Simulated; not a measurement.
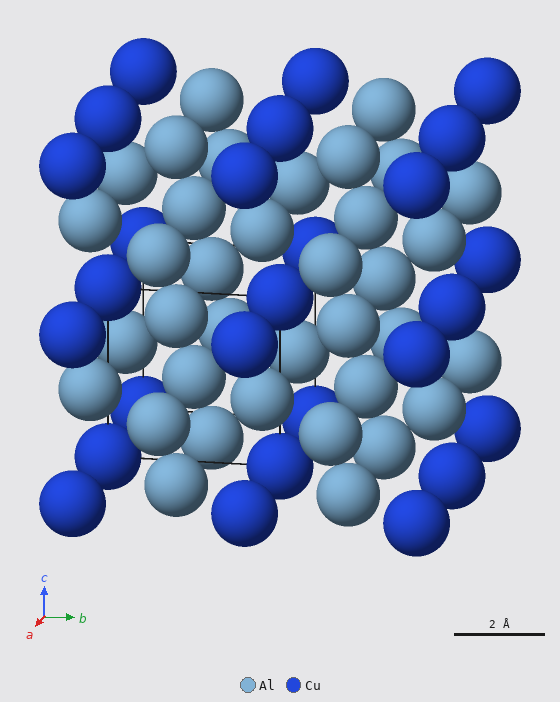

**Figure 1.** The structure as given in the input (spheres-only view of the cell of the calculation, set on other vectors, repeated 2 × 2 × 2, seen slightly off an axis).

## Run report: Al3Cu, single-point calculation

- system: Al3Cu (Pmm2, 4 atoms in the cell)
- method: DFT PBE, scalar-relativistic, plane waves, PAW, no spin polarisation

The structure derives from a Materials Project entry. Figures and captions count atoms from 1; the log counts them from 0 in places.

### Input file
```yaml
crystal:
  lattice:
    - [3.924151, 0.0, 0.0]
    - [0.0, 3.924151, 0.0]
    - [0.0, 0.0, 3.924151]
  atoms:
    - { symbol: Al, position: [0.0, 0.5, 0.5] }
    - { symbol: Al, position: [0.5, 0.0, 0.5] }
    - { symbol: Al, position: [0.5382248288, 0.5, 0.0] }
    - { symbol: Cu, position: [0.0, 0.0, 0.0] }
basis:
  ecutwfc: 500
  fft_grid_basis: typed
kpoints:
  mp_grid: { grid: [10, 10, 10] }
hamiltonian:
  xc: pbe
  pseudopotentials: { kind: paw }
scf:
  occupations: { method: gaussian, width: 0.05 }
output:
  forces: true
  stress: true
  eigenvalues: true
  bader: true
  write_density: true
  volumetric_format: npy
```

Machine: 2 threads of Arm Neoverse V2, 24 GiB of memory available, shared host.

Command:
```bash
dft run input.yaml --threads 2 --pin off --max-ram 4096MiB --backend cpu --events-out ev --progress --plain --runs-dir out
```

### The program's output
```
Engine: dft, aarch64-unknown-linux-gnu
Pseudopotentials: kind: paw
Pseudopotential: Al, paw, valence charge 3, recommended cutoff 420 eV (normal), Al.paw
Pseudopotential: Cu, paw, valence charge 19, recommended cutoff 420 eV (normal), Cu.paw
Functional definition: PBE
  parameter kappa = 0.804
  parameter beta = 0.06672455060314922
  exchange = pbe_x(kappa = kappa, mu = beta*pi^2/3)
  correlation = pbe_c(beta = beta)
Crystal: 4 atoms, lattice volume = 60.428 Å³
Basis set: ecut = 500 eV, 1551 PW (Γ), exchange–correlation on 60×60×60 points (8 copies of the dense FFT grid, shifted against one another)
Bands: 18, of which v1, the nominal top of the filled ones, is band 14 counted from 1 (13 counted from 0)
Symmetry: 4 space group operations
Space group: Pmm2 (ITA 25), of the structure as read, at distance tolerance 3.9e-5 Å
k-points: 216 of 1000 (time reversal used)
Non-local potential: Al, projectors of the file, l = 0: 2, l = 1: 2, l = 2: 1
Non-local potential: Cu, projectors of the file, l = 0: 3, l = 1: 2, l = 2: 3, l = 3: 1
PAW form: soft (Blöchl's): semilocal exchange-correlation on the pseudo side does not see the compensation charge
PAW one-centre angular grid: Al, 110 points (default); XC on 64 Gauss nodes
PAW one-centre angular grid: Cu, 590 points (default); XC on 64 Gauss nodes
Initial density: superposition of atomic densities (neutral atoms: chi_scale 0, normalization atom), corrected by the library's trained network
Initial wavefunctions: pseudopotential atomic-orbital guess
Functional: x = pbe(κ = 0.804, μ = 0.2195149727645171), c = pbe(β = 0.06672455060314922)
SCF iter   1: F=—  HF=-8237.795733 eV  |F-HF|=—  |Δ(HF+E_count)|=         —  Δρ=3.79e-3  dr2=6.73e-3  ethr=1.77e-3  ⟨swp⟩=6.2  Hψ=21216  notcnv=0
preconditioner: auto → Resta (q_TF=auto, 2.400 Å⁻¹)  ε∞=11.0  [insulator: Δε(μ)=0.077 eV  Ē_g=6.768 eV  σ=0.050 eV  W_gap=0.70  n_scr=18 (ndim 8)  ℏωp=21.4 eV  f_vac=0.000  D(μ)=0.45/eV (n_scr^D=0)  ε∞_Penn≈11.0]
SCF iter   2: F=—  HF=-8237.795104 eV  |F-HF|=—  |Δ(HF+E_count)|=   6.28e-4  Δρ=7.01e-4  dr2=2.21e-4  ethr=2.40e-5  ⟨swp⟩=2.4  Hψ=7568  notcnv=0  defer=3
SCF iter   3: F=—  HF=-8237.794992 eV  |F-HF|=—  |Δ(HF+E_count)|=   1.12e-4  Δρ=6.21e-4  dr2=2.56e-4  ethr=7.91e-7  ⟨swp⟩=2.1  Hψ=6736  notcnv=0  defer=3
SCF iter   4: F=—  HF=-8237.794961 eV  |F-HF|=—  |Δ(HF+E_count)|=   3.08e-5  Δρ=8.51e-5  dr2=5.32e-6  ethr=7.91e-7  ⟨swp⟩=2.4  Hψ=5613  notcnv=0  defer=3
SCF iter   5: F=—  HF=-8237.794849 eV  |F-HF|=—  |Δ(HF+E_count)|=   1.12e-4  Δρ=6.11e-5  dr2=1.32e-6  ethr=1.90e-8  ⟨swp⟩=2.2  Hψ=5775  notcnv=0  defer=3
SCF iter   6: F=-8237.794849 eV  HF=-8237.794849 eV  |F-HF|=1.45e-9  |Δ(HF+E_count)|=   2.37e-7  Δρ=3.69e-6  dr2=7.43e-9  ethr=3.57e-10  ⟨swp⟩=3.8  Hψ=16107  notcnv=0
SCF 1 converged in 6 iterations: F = -8237.794849 eV  dr2 = 7.43e-9
  greatest PAW one-centre occupation: 1.000 electrons in one spin orbital (limit 2), on the Cu atom at site 3 (counted from 0), in its partial waves of l = 0
SCF converged after 6 iterations
Free energy (F): -8237.794849 eV
Harris-Foulkes:  -8237.794849 eV  (|F-HF|=1.45e-9)
Internal energy: -8237.794297 eV  (E = F + TS)
E sigma→0 (E₀):  -8237.794573 eV
Entropy (-TS):   -0.000552 eV (-0.138 meV/atom)
Fermi energy:    10.029581 eV
--- Per-component energies (eV) ---
  E_band       = -453.040889
  E_kinetic    = 368.943554
  E_local      = -6045.633653  (includes V_loc(G=0)·N_el)
  E_nonlocal   = 419.781119
  E_hartree    = 2734.340755
  E_xc         = -209.185442
  E_vxc        = -203.004786  (∫ρ·V_xc dr)
  E_paw        = -3064.379620  (= ΣΔE_a)
  E_vpaw       = -461.804522  (= ΣTr[D̂ρ^β])
  E_aug_tail   = 0.000144  (compensation charges beyond the density's cutoff)
  E_ewald      = -2441.661153
  E_smearing   = -0.000552  (= −TS)
  E_closure    = -0.000000  (closes the sum)
  Σ components = -8237.794849   (vs F -8237.794849, Δ=0.00e0)
--- Forces (eV/Å), atoms counted from 1 ---
  atom   1  Al     0.53622189     0.00000000     0.00000000
  atom   2  Al    -0.01880318     0.00000000     0.00000000
  atom   3  Al    -0.68300703     0.00000000     0.00000000
  atom   4  Cu     0.16560653     0.00000000     0.00000000
  max |Σ_I F_I| component: 1.82e-5 eV/Å
--- Stress (GPa, compression-positive) ---
        0.912103       0.000000       0.000000
        0.000000       0.516715       0.000000
        0.000000       0.000000       0.932202
  P = ⅓ Tr σ = 0.7870 GPa (7.870 kbar)
--- Band table (eV; the first three rows and the last of 216) ---
  k-point 0: bands = ["-103.3242", "-60.6927", "-60.6891", "-60.6864", "-1.1425", "5.7249", "5.7536", "6.4536", "6.4724", "6.4725", "7.5846", "7.6014", "7.6165", "9.4157", "10.4118", "10.4395", "16.1840", "16.3385"]
  k-point 1: bands = ["-103.3242", "-60.6927", "-60.6891", "-60.6865", "-1.0461", "5.5310", "5.7538", "6.4029", "6.4089", "6.4648", "6.9845", "7.7509", "7.7680", "9.7410", "10.4679", "11.1699", "15.1874", "15.2049"]
  k-point 2: bands = ["-103.3242", "-60.6927", "-60.6891", "-60.6865", "-0.7578", "4.6402", "5.8129", "6.2811", "6.2855", "6.4724", "6.5974", "8.1393", "8.1570", "9.9899", "10.6363", "12.9007", "13.7578", "13.7747"]
  k-point 215: bands = ["-103.3242", "-60.6928", "-60.6892", "-60.6866", "4.6323", "4.6781", "4.7187", "5.1423", "6.0279", "6.0383", "6.0628", "6.6755", "6.6889", "7.5653", "8.0995", "8.1059", "8.1117", "21.7896"]
--- Bader charges: 4 sites ---
  site symbol  charge [e]  shift [e]
     0     Al      0.2868     0.0002
     1     Al      0.2992     0.0001
     2     Al      0.2633     0.0005
     3     Cu     -0.8492     0.0004
  estimated error of the sums over rays = 9.4e-4 e
```

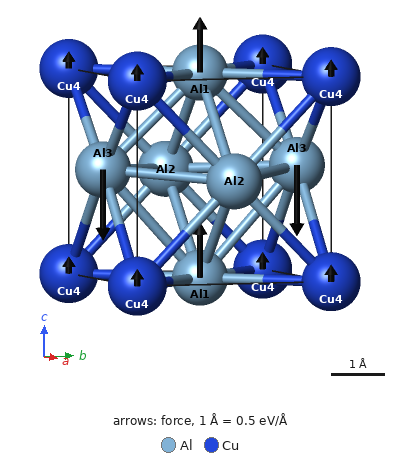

**Figure 2.** Forces on the atoms as black arrows (ball-and-stick view of the cell of the calculation, set on other vectors, seen at an oblique angle; atoms are numbered from 1 in the order of the input); the smallest are left out. The largest act on Al3 (0.68 eV/Å); Al1 (0.54 eV/Å). The geometry is not a stationary point of this energy.

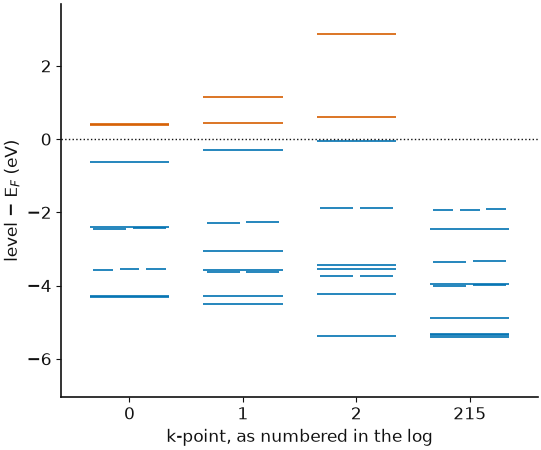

**Figure 3.** Kohn–Sham levels near the Fermi level (dotted) at the few k-points that the log prints; levels within 0.02 eV of each other stand side by side. The system is metallic on the full mesh.

### Summary

- outcome: converged
- space group (tolerance 0.01 Å): Pmm2 (25)
- electrons treated: 28
- free energy: −8237.7948 eV
- Fermi energy: 10.030 eV
- gap on the k-point mesh: none (metallic)
- pressure: 0.79 GPa
- largest force (length of the vector): 0.683 eV/Å
- wall time: 33 s (CPU time 67 s)
- peak memory: 0.56 GiB
